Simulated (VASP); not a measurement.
# Native point defects of HfB2

Which native defect is cheapest in HfB2, and how does that change with the growth condition? The start is a cell from a database of measured crystal structures.

Main program and level: VASP 6.6.1; LDA; plane waves and PAW (Hf, B), in the first sound run; inputs show where later runs differ.

## 1. The host crystal

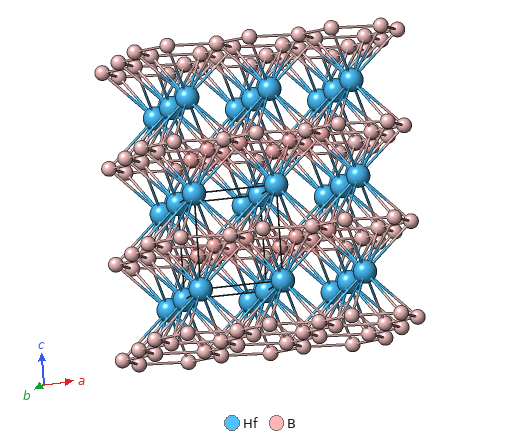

The cell as given, from a free direction (hafnium blue, boron pink). 2×2×2 cells are drawn. Some periodic images of atoms are drawn too.

## 2. The host at zero pressure

First cell and atoms are relaxed at a raised cutoff, so that later runs start from this functional's own cell.

Input file INCAR:

```
SYSTEM = HfB2
PREC = Accurate
ENCUT = 420
EDIFF = 1E-06
NELM = 120
ISMEAR = 0
SIGMA = 0.05
LREAL = .FALSE.
ALGO = Normal
GGA = CA
NBANDS = 11
LASPH = .TRUE.
LORBIT = 11
LWAVE = .FALSE.
LCHARG = .FALSE.
KPAR = 8
IBRION = 2
NSW = 40
ISIF = 3
EDIFFG = -0.02
POTIM = 0.4
```

Input file POSCAR:

```
HfB2
1.0
    3.1400000000      0.0000000000      0.0000000000
   -1.5700000000      2.7193197679      0.0000000000
    0.0000000000      0.0000000000      3.4800000000
Hf B
1 2
Direct
    0.0000000000      0.0000000000      0.0000000000
    0.6666666667      0.3333333333      0.5000000000
    0.3333333333      0.6666666667      0.5000000000
```

Input file KPOINTS:

```
Automatic mesh
0
Gamma
7 7 6
0 0 0
```

The projector-augmented-wave data sets are Hf and B (LDA family, release 64).

The run is started by

```bash
mpirun -np 8 vasp_std
```

The program printed:

```text
[banner, memory and clock lines left out]
running    8 mpi-ranks, on    1 nodes
 distrk:  each k-point on    1 cores,    8 groups
 distr:  one band on    1 cores,    1 groups

 POSCAR found type information on POSCAR HfB
 POSCAR found :  2 types and       3 ions
|                                                                             |
|           W    W    AA    RRRRR   N    N  II  N    N   GGGG   !!!           |
|           W    W   A  A   R    R  NN   N  II  NN   N  G    G  !!!           |
|           W    W  A    A  R    R  N N  N  II  N N  N  G       !!!           |
|           W WW W  AAAAAA  RRRRR   N  N N  II  N  N N  G  GGG   !            |
|           WW  WW  A    A  R   R   N   NN  II  N   NN  G    G                |
|           W    W  A    A  R    R  N    N  II  N    N   GGGG   !!!           |
|                                                                             |
|     For optimal performance we recommend to set                             |
|       NCORE = 2 up to number-of-cores-per-socket                            |
|     NCORE specifies how many cores store one orbital (NPAR=cpu/NCORE).      |
|     This setting can greatly improve the performance of VASP for DFT.       |
|     The default, NCORE=1 might be grossly inefficient on modern             |
|     multi-core architectures or massively parallel machines. Do your        |
|     Unfortunately you need to use the default for GW and RPA                |
|     calculations (for HF NCORE is supported but not extensively tested      |
|     yet).                                                                   |
|                                                                             |

 LDA part: xc-table for (Slater(with rela. corr.)+CA(PZ))
 , standard interpolation
 POSCAR, INCAR and KPOINTS ok, starting setup
 FFT: planning ... GRIDC
 FFT: planning ... GRID_SOFT
 FFT: planning ... GRID
 WAVECAR not read
 entering main loop
       N       E                     dE             d eps       ncg     rms          rms(c)
DAV:   1    -0.155322372123E+01   -0.15532E+01   -0.39073E+03   704   0.660E+02
DAV:   2    -0.306653960691E+02   -0.29112E+02   -0.28160E+02   965   0.117E+02
DAV:   3    -0.314921339085E+02   -0.82674E+00   -0.82149E+00   973   0.178E+01
DAV:   4    -0.314961215237E+02   -0.39876E-02   -0.39853E-02   981   0.121E+00
DAV:   5    -0.314961289042E+02   -0.73805E-05   -0.73811E-05   948   0.466E-02    0.204E+01
DAV:   6    -0.292191934921E+02    0.22769E+01   -0.49612E+00   890   0.113E+01    0.103E+01
DAV:   7    -0.290287215188E+02    0.19047E+00   -0.85815E-01   948   0.508E+00    0.262E+00
DAV:   8    -0.290004466240E+02    0.28275E-01   -0.90898E-02   868   0.163E+00    0.614E-01
DAV:   9    -0.289975556574E+02    0.28910E-02   -0.12854E-02   858   0.597E-01    0.212E-01
DAV:  10    -0.289974125023E+02    0.14316E-03   -0.15227E-03   834   0.212E-01    0.552E-02
DAV:  11    -0.289973660130E+02    0.46489E-04   -0.95541E-05   883   0.600E-02    0.201E-02
DAV:  12    -0.289973642330E+02    0.17800E-05   -0.14287E-05   940   0.210E-02    0.722E-03
DAV:  13    -0.289973641727E+02    0.60346E-07   -0.48950E-07   434   0.445E-03
   1 F= -.28997364E+02 E0= -.28997076E+02  d E =-.289974E+02
 curvature:   0.00 expect dE= 0.000E+00 dE for cont linesearch  0.000E+00
 trial: gam= 0.00000 g(F)=  0.137E-48 g(S)=  0.120E+00 ort = 0.000E+00 (trialstep = 0.100E+01)
 search vector abs. value=  0.120E+00
 bond charge predicted
       N       E                     dE             d eps       ncg     rms          rms(c)
DAV:   1    -0.290129600120E+02   -0.15596E-01   -0.10898E+00   704   0.102E+01    0.312E+00
DAV:   2    -0.290035069117E+02    0.94531E-02   -0.15229E-02   970   0.750E-01    0.184E+00
DAV:   4    -0.289999634315E+02    0.13620E-03   -0.31529E-04   902   0.982E-02    0.201E-02
DAV:   5    -0.289999649975E+02   -0.15660E-05   -0.80231E-06   848   0.219E-02    0.768E-03
DAV:   6    -0.289999650025E+02   -0.50090E-08   -0.77257E-07   538   0.442E-03
   2 F= -.28999965E+02 E0= -.28999677E+02  d E =-.260083E-02
[...]
3 F= -.29029119E+02 E0= -.29028832E+02  d E =-.317552E-01
[...]
4 F= -.29029114E+02 E0= -.29028826E+02  d E =-.317494E-01
 curvature:  -0.24 expect dE=-0.609E-04 dE for cont linesearch -0.630E-05
 ZBRENT: accuracy reached
 trial: gam= 0.01688 g(F)=  0.542E-48 g(S)=  0.254E-03 ort =-0.178E-02 (trialstep = 0.905E+00)
 search vector abs. value=  0.228E-03
 bond charge predicted
       N       E                     dE             d eps       ncg     rms          rms(c)
DAV:   1    -0.290292553250E+02   -0.14093E-03   -0.28309E-03   766   0.375E-01    0.393E-02
DAV:   2    -0.290292341664E+02    0.21159E-04   -0.85768E-05   950   0.569E-02    0.226E-02
DAV:   3    -0.290292317032E+02    0.24631E-05   -0.68275E-06   951   0.154E-02    0.110E-02
DAV:   4    -0.290292312584E+02    0.44481E-06   -0.67486E-07   433   0.512E-03
   5 F= -.29029231E+02 E0= -.29028943E+02  d E =-.117734E-03
 trial-energy change:   -0.000118  1 .order   -0.000119   -0.000203   -0.000035
 step:   1.0977(harm=  1.0977)  dis= 0.00000  next Energy=   -29.029236 (dE=-0.123E-03)
 reached required accuracy - stopping structural energy minimisation
```

Run time: 5 s. Hardware: 8 MPI ranks of Intel Xeon 6975P-C (Granite Rapids), shared host; peak memory 1.1 GiB.

Lines that name or quote the potential files are left out of all logs, and their timing lines are given in words.

From OUTCAR (step 2):

```text
ion  position               nearest neighbor table
   1  0.000  0.000  0.000-   2 2.51   3 2.51   2 2.51   3 2.51   2 2.51   2 2.51   3 2.51   3 2.51
                             2 2.51   2 2.51   3 2.51   3 2.51
   2  0.667  0.333  0.500-   3 1.81   3 1.81   3 1.81   1 2.51   1 2.51   1 2.51   1 2.51   1 2.51
                             1 2.51
   3  0.333  0.667  0.500-   2 1.81   2 1.81   2 1.81   1 2.51   1 2.51   1 2.51   1 2.51   1 2.51
                             1 2.51

  LATTYP: Found a hexagonal cell.
 ALAT       =     3.1400000000
 C/A-ratio  =     1.1082802548

 Subroutine GETGRP returns: Found 24 space group operations
 (whereof 24 operations were pure point group operations)

The static configuration has the point symmetry D_6h.

 Found     32 irreducible k-points:

   k-points           NKPTS =     32   k-points in BZ     NKDIM =     32   number of bands    NBANDS=     11

   dimension x,y,z NGX =    24 NGY =   24 NGZ =   24
   dimension x,y,z NGXF=    48 NGYF=   48 NGZF=   48

   ENCUT  =  420.0 eV  30.87 Ry    5.56 a.u.   5.25  5.25  5.82*2*pi/ulx,y,z

   NELECT =      10.0000    total number of electrons

 k-points in reciprocal lattice and weights: Automatic mesh
   0.00000000  0.00000000  0.00000000       0.003
   0.14285714  0.00000000  0.00000000       0.020
   0.28571429  0.00000000  0.00000000       0.020
   0.42857143  0.00000000  0.00000000       0.020
   0.14285714  0.14285714  0.00000000       0.020
   0.28571429  0.14285714  0.00000000       0.041
   0.42857143  0.14285714  0.00000000       0.020
   0.28571429  0.28571429  0.00000000       0.020
   0.00000000  0.00000000  0.16666667       0.007
[...]
0.42857143  0.14285714  0.50000000       0.020
   0.28571429  0.28571429  0.50000000       0.020

 average (electrostatic) potential at core
       1 -32.4946       2 -29.4834       3 -29.4834

 E-fermi :   8.0914

 k-point     1 :       0.0000    0.0000    0.0000
  band No.  band energies     occupation
      1      -5.4778      2.00000
      2       5.2068      2.00000
      3       5.3161      2.00000
      4       5.3161      2.00000
      5       5.5985      2.00000
      6      12.4397      0.00000
      7      12.4397      0.00000
      8      13.1195      0.00000
      9      13.1195      0.00000
     10      13.4488      0.00000
    ...

 k-point     2 :       0.1429    0.0000    0.0000
  band No.  band energies     occupation
      1      -5.0505      2.00000
      2       4.2346      2.00000
      3       5.2056      2.00000
      4       5.2975      2.00000
      5       5.6158      2.00000
      6      11.1285      0.00000
      7      12.1204      0.00000
      8      12.1408      0.00000
      9      12.8279      0.00000
     10      14.4483      0.00000
    ...

 k-point     3 :       0.2857    0.0000    0.0000
  band No.  band energies     occupation
      1      -3.8745      2.00000
      2       2.1582      2.00000
      3       4.5307      2.00000
      4       5.1131      2.00000
      5       5.9263      2.00000
      6      10.6946      0.00000
      7      11.5551      0.00000
      8      11.7927      0.00000
      9      12.5985      0.00000
     10      14.7537      0.00000
    ...

  Total        0.0385682      0.0385682      0.0081566     -0.0000000      0.0000000     -0.0000000
  in kB        2.1562188      2.1562188      0.4560073     -0.0000000      0.0000000     -0.0000000
  external PRESSURE =       1.5894816 kB  Pullay stress =       0.0000000 kB

  energy-cutoff  :      420.00
  volume of cell :       28.66
      direct lattice vectors                 reciprocal lattice vectors
     3.104552638 -0.000000000 -0.000000000     0.322107600  0.185968910 -0.000000000
    -1.552276319  2.688621452  0.000000000     0.000000000  0.371937819  0.000000000
     0.000000000 -0.000000000  3.433354469     0.000000000 -0.000000000  0.291260343

 POSITION                                       TOTAL-FORCE (eV/Angst)
 -----------------------------------------------------------------------------------
     -0.00000      0.00000      0.00000        -0.000000      0.000000     -0.000000
      1.55228      0.89621      1.71668         0.000000     -0.000000      0.000000
     -0.00000      1.79241      1.71668        -0.000000      0.000000     -0.000000
 -----------------------------------------------------------------------------------
    total drift:                                0.000000     -0.000000      0.000000

  FREE ENERGIE OF THE ION-ELECTRON SYSTEM (eV)
  ---------------------------------------------------
  free  energy   TOTEN  =       -29.0292312584 eV

  energy  without entropy=      -29.0286555041  energy(sigma->0) =      -29.02894338

 reached required accuracy - stopping structural energy minimisation

 total charge
# of ion       s       p       d       tot
------------------------------------------
    1        0.485   0.758   2.634   3.878
    2        0.669   1.316   0.000   1.986
    3        0.669   1.316   0.000   1.986
--------------------------------------------------
tot          1.824   3.391   2.634   7.849

[... 3 further parts left out ...]
```

CONTCAR:

```
HfB2
   1.00000000000000
     3.1045526384647055   -0.0000000000000000   -0.0000000000000000
    -1.5522763192323528    2.6886214523127312    0.0000000000000000
     0.0000000000000000   -0.0000000000000000    3.4333544688367614
  Hf              B
     1     2
Direct
     0.0000000000000000    0.0000000000000000    0.0000000000000000
     0.6666666667000030    0.3333333332999970    0.5000000000000000
     0.3333333332999970    0.6666666667000030    0.5000000000000000
```

The k-mesh is coarse for a metal. The data set Hf keeps the semicore shell frozen, which is cheaper and a little less accurate. The run keeps the 24 symmetry operations of its start, so it cannot find a distortion of lower symmetry.

Relaxation path:

```csv
step,energy less that of the first step (eV),largest force (eV/Å),pressure (GPa),volume (Å³)
1,0.0000,0.0000,-9.52,29.71
2,-0.0026,0.0000,10.22,27.74
3,-0.0318,0.0000,-0.05,28.68
4,-0.0317,0.0000,0.15,28.66
5,-0.0319,0.0000,0.16,28.66
```

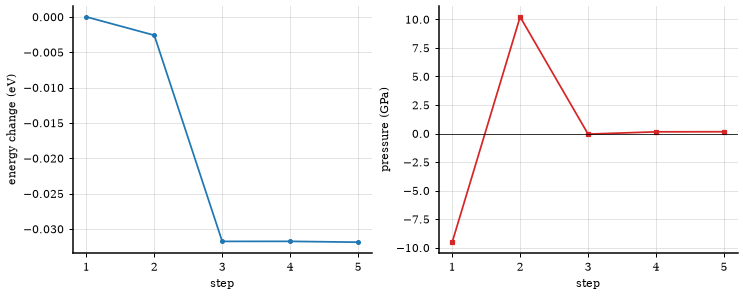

Energy and pressure along the relaxation.

| conventional cell, symmetrised | before | after | change |
| --- | --- | --- | --- |
| a (Å) | 3.140 | 3.105 | -1.1 % |
| b (Å) | 3.140 | 3.105 | -1.1 % |
| c (Å) | 3.480 | 3.433 | -1.3 % |
| volume (Å³/atom) | 9.90 | 9.55 | -3.6 % |

Final coordinates:

```xyz
3
Lattice="3.1046 0.0000 0.0000 -1.5523 2.6886 0.0000 0.0000 0.0000 3.4334" Properties=species:S:1:pos:R:3 pbc="T T T"
Hf    0.0000    0.0000    0.0000
B     1.5523    0.8962    1.7167
B     0.0000    1.7924    1.7167
```

Numbers from this step:

```
electronic cycles       : 30
electrons               : 10
free energy (TOTEN)     : -29.03 eV
energy at zero smearing : -29.03 eV
Fermi energy            : 8.091 eV
metallic                : yes
```

The run ended after 5 ionic steps, 0.032 eV below its first step, once forces and stress met EDIFFG = -0.02.

[end of part 1 of 6]

[Lines on the potential files, build, host, timing and source positions are cut from VASP's logs without a mark.]

[Logs are printed without paths, hosts, clocks, repeated set-up lines and the standing remarks that a program may print on its own settings, such as how far it seeks lower states.]

[Hosts, paths, dates, database ids (printed as entryN), source tags and the programs' standing remarks are cut or masked in the printed files.]

[Runs that stopped without an error message from VASP are left out.]

[In band tables of VASP the shares of atoms and orbitals are scaled to a sum of 1 inside the atoms' spheres.]
